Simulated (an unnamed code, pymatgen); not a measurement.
# Lattice constants of LuRh₂Si₂: measured and computed

LuRh₂Si₂ (space group I4/mmm, No. 139); a = 4.005 Å and c = 9.830 Å, as measured (Journal of Alloys Compd. 296, 4 (2000)). The cell and the atoms were relaxed at zero pressure with six functionals in the unnamed code.

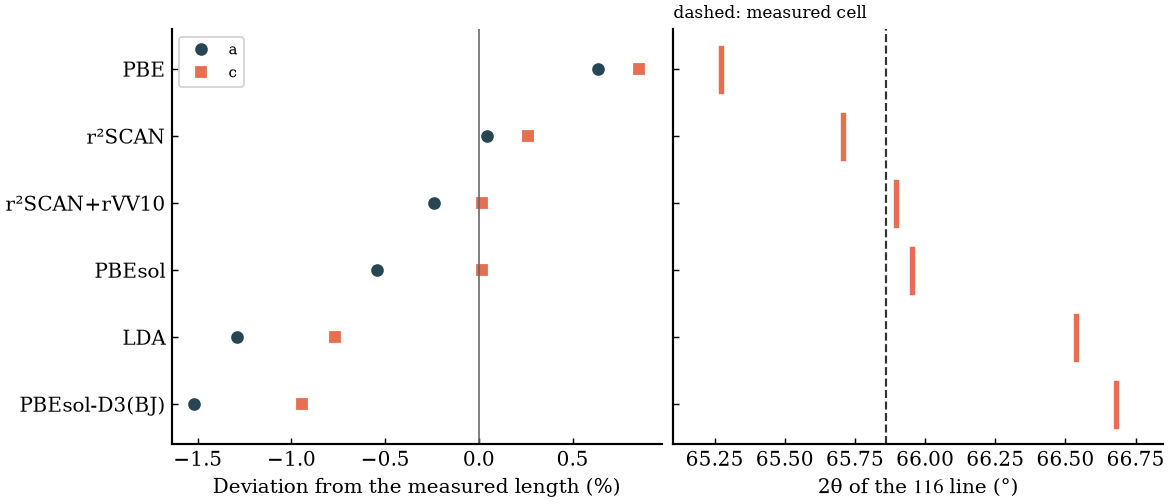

r²SCAN+rVV10 and r²SCAN come closest to the measured volume (−0.5 % and +0.4 %); PBEsol-D3(BJ) gives the smallest cell (−3.9 %) and PBE the largest (+2.1 %). LDA, PBEsol and PBE follow in their usual order: LDA binds most strongly, PBE least. The dispersion correction in PBEsol-D3(BJ) makes the cell's volume 2.9 % smaller than with PBEsol alone. In a powder pattern that matters: with Cu Kα radiation (1.5418 Å) the (116) line stands at 65.86° for the measured cell and between 65.27° and 66.68° for the computed ones. The computed cells leave out thermal expansion and zero-point motion, which usually make a real cell slightly larger; the temperature of the measurement isn't recorded.

| functional | a (Å) | c (Å) | volume (%) |
| --- | --- | --- | --- |
| measured | 4.005 | 9.830 |  |
| PBEsol-D3(BJ) | 3.944 | 9.737 | −3.9 |
| LDA | 3.953 | 9.754 | −3.3 |
| PBEsol | 3.983 | 9.832 | −1.1 |
| r²SCAN+rVV10 | 3.995 | 9.832 | −0.5 |
| r²SCAN | 4.007 | 9.856 | +0.4 |
| PBE | 4.031 | 9.914 | +2.1 |

Measured cost of the runs behind these results (LuSi2Rh2), all on 4 threads of Arm Neoverse V1, shared host:

| program | run | level | atoms | k-mesh | cutoff | wall time |
| --- | --- | --- | --- | --- | --- | --- |
| pymatgen | X-ray powder pattern | – | – | – | – | 1.5 s |
| unnamed code | cell relaxation | PBEsol | 5 | 12×12×12 | 420 eV | 92 s |
| unnamed code | cell relaxation | PBE | 5 | 12×12×12 | 420 eV | 56 s |
| unnamed code | cell relaxation | LDA | 5 | 12×12×12 | 420 eV | 59 s |
| unnamed code | cell relaxation | r2SCAN | 5 | 12×12×12 | 500 eV | 2.1 min |
| unnamed code | cell relaxation | r2SCAN+rVV10 | 5 | 12×12×12 | 500 eV | 2.2 min |
| unnamed code | cell relaxation | PBEsol-D3(BJ) | 5 | 12×12×12 | 420 eV | 69 s |
